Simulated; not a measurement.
# P2H4 (triplet): trial inputs and their diagnosis

3 inputs are run for P2H4 (triplet) as typed; the log has to tell whether the result can be used and what must change.

Computed with an electronic-structure code, Gaussian basis. Level: the settings change from run to run.

19 further runs of the same task are left out: 3 for a known fault of the program, 8 that didn't finish, 8 set aside as unsound or not needed.

### 1 The geometry

The geometry is a PBE0/def2-TZVP stationary point (not a proven minimum) of the parent state, kept for this charge and spin.

6 atoms, charge 0, spin multiplicity 3.

Atoms are counted from 1 here; the program's logs count them from 0.

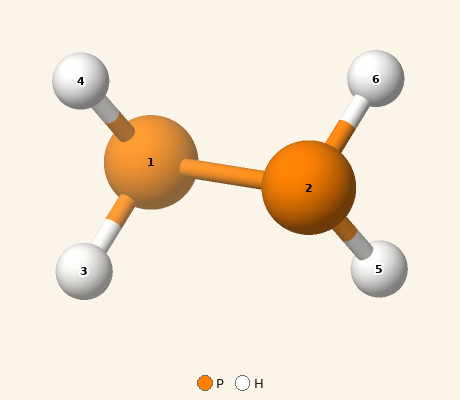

The geometry (phosphorus orange, hydrogen white); atoms are numbered from 1 in the order of the file.

### 2 Input 1

Contents of in.yaml:

```yaml
crystal:
  periodic: [false, false, false]
  atoms:
    - {symbol: P, position_ang: [-0.131922, 0.000000, 1.106074]}
    - {symbol: P, position_ang: [0.131922, 0.000000, -1.106074]}
    - {symbol: H, position_ang: [0.834303, -1.022760, 1.311716]}
    - {symbol: H, position_ang: [0.834305, 1.022759, 1.311716]}
    - {symbol: H, position_ang: [-0.834305, -1.022759, -1.311716]}
    - {symbol: H, position_ang: [-0.834303, 1.022760, -1.311716]}
basis:
  gaussian: {orbitals: cc-pVDZ, point_charges: [{charge: -0.50, position_ang: [3.483, 0.875, -0.696]}]}
magnetization: {spin_polarized: false, initial_magnetization: 2}
correlation: {method: mp4, electrons: outside_noble_gas}
scf: {lower_state_search: off}
```

On the command line:

```console
$ dft run in.yaml --threads 1 --pin off --events-out ev --progress --plain --max-ram 2393MiB
```

Output:

```text
Error: YAML parse error: error: line 13 column 23: unknown variant `mp4`, expected one of mp2, rpa, ccsd, ccsd_t, bccd, bccd_t, ccsdt, ccsdt_q, ccsdt_q_b, ccsdtq, fci, sc_nevpt2, fic_nevpt4_sd, fic_mrcisd_q, fic_mrcisd_q_relaxed
  --> <input>:13:23
   |
11 |   gaussian: {orbitals: cc-pVDZ, point_charges: [{charge: -0.50, position_ang: [3.483, 0…
12 | magnetization: {spin_polarized: false, initial_magnetization: 2}
13 | correlation: {method: mp4, electrons: outside_noble_gas}
   |                       ^ unknown variant `mp4`, expected one of mp2, rpa, ccsd, ccsd_t, bccd, bccd_t, ccsdt, ccsdt_q, ccsdt_q_b, ccsdtq, fci, sc_nevpt2, fic_nevpt4_sd, fic_mrcisd_q, fic_mrcisd_q_relaxed
14 | scf: {lower_state_search: off}
   |
```

Wall time 0.03 s (1 thread of Intel Xeon at 2.50GHz, shared host).

What is wrong: The run was refused. The method's name isn't one that the program knows. Cure: name one from the list in the message.

### 3 Input 2

Contents of in.yaml:

```yaml
crystal:
  periodic: [false, false, false]
  atoms:
    - {symbol: P, position_ang: [-0.131922, 0.000000, 1.106074]}
    - {symbol: P, position_ang: [0.131922, 0.000000, -1.106074]}
    - {symbol: H, position_ang: [0.834303, -1.022760, 1.311716]}
    - {symbol: H, position_ang: [0.834305, 1.022759, 1.311716]}
    - {symbol: H, position_ang: [-0.834305, -1.022759, -1.311716]}
    - {symbol: H, position_ang: [-0.834303, 1.022760, -1.311716]}
basis:
  gaussian: {orbitals: cc-pVDZ, fitting: {mean_field: def2-universal-jkfit}}
magnetization: {spin_polarized: false, initial_magnetization: 2}
correlation: {method: ccsd_t, frozen_orbitals: {P: 20}}
```

The command is unchanged.

Output:

```text
Functional definition: HF
  name "HF"
  cite "Fock, Z. Phys. 61, 126 (1930) doi:10.1007/BF01340294"
  parent pbe
  exchange = exact_x
  correlation = 0
Error: "frozen_orbitals" has no count for H
```

Wall time 0.09 s (1 thread of Intel Xeon at 2.50GHz, shared host).

What is wrong: The run was refused. The frozen-orbital counts are incomplete or too large. To mend it, leave frozen_orbitals out, or give each element a count that its core has.

### 4 Input 3

Contents of in.yaml:

```yaml
crystal:
  periodic: [false, false, false]
  atoms:
    - {symbol: P, position_ang: [-0.131922, 0.000000, 1.106074]}
    - {symbol: P, position_ang: [0.131922, 0.000000, -1.106074]}
    - {symbol: H, position_ang: [0.834303, -1.022760, 1.311716]}
    - {symbol: H, position_ang: [0.834305, 1.022759, 1.311716]}
    - {symbol: H, position_ang: [-0.834305, -1.022759, -1.311716]}
    - {symbol: H, position_ang: [-0.834303, 1.022760, -1.311716]}
basis:
  gaussian: {orbitals: cc-pVDZ}
magnetization: {spin_polarized: false, initial_magnetization: 2}
hamiltonian: {xc: {name: PBE}}
correlation: {method: dmrg, electrons: outside_noble_gas}
scf: {omitted_lower_state_checks: [cluster_reference]}
```

The command is unchanged.

Output:

```text
Error: YAML parse error: error: line 14 column 23: unknown variant `dmrg`, expected one of mp2, rpa, ccsd, ccsd_t, bccd, bccd_t, ccsdt, ccsdt_q, ccsdt_q_b, ccsdtq, fci, sc_nevpt2, fic_nevpt4_sd, fic_mrcisd_q, fic_mrcisd_q_relaxed
  --> <input>:14:23
   |
12 | magnetization: {spin_polarized: false, initial_magnetization: 2}
13 | hamiltonian: {xc: {name: PBE}}
14 | correlation: {method: dmrg, electrons: outside_noble_gas}
   |                       ^ unknown variant `dmrg`, expected one of mp2, rpa, ccsd, ccsd_t, bccd, bccd_t, ccsdt, ccsdt_q, ccsdt_q_b, ccsdtq, fci, sc_nevpt2, fic_nevpt4_sd, fic_mrcisd_q, fic_mrcisd_q_relaxed
15 | scf: {omitted_lower_state_checks: [cluster_reference]}
   |
```

Wall time 0.03 s (1 thread of Intel Xeon at 2.50GHz, shared host).

**Diagnosis.** The run was refused. The method's name isn't one that the program knows. To mend it, name one from the list in the message.

### 5 How the runs ended

| input | level | ended | cause | time |
| --- | --- | --- | --- | --- |
| 1 | 'mp4'/cc-pVDZ | refused | the method's name isn't one that the program knows | 0.03 s |
| 2 | CCSD(T) on ROHF/cc-pVDZ | refused | the frozen-orbital counts are incomplete or too large | 0.09 s |
| 3 | 'dmrg'/cc-pVDZ | refused | the method's name isn't one that the program knows | 0.03 s |

3 refused.
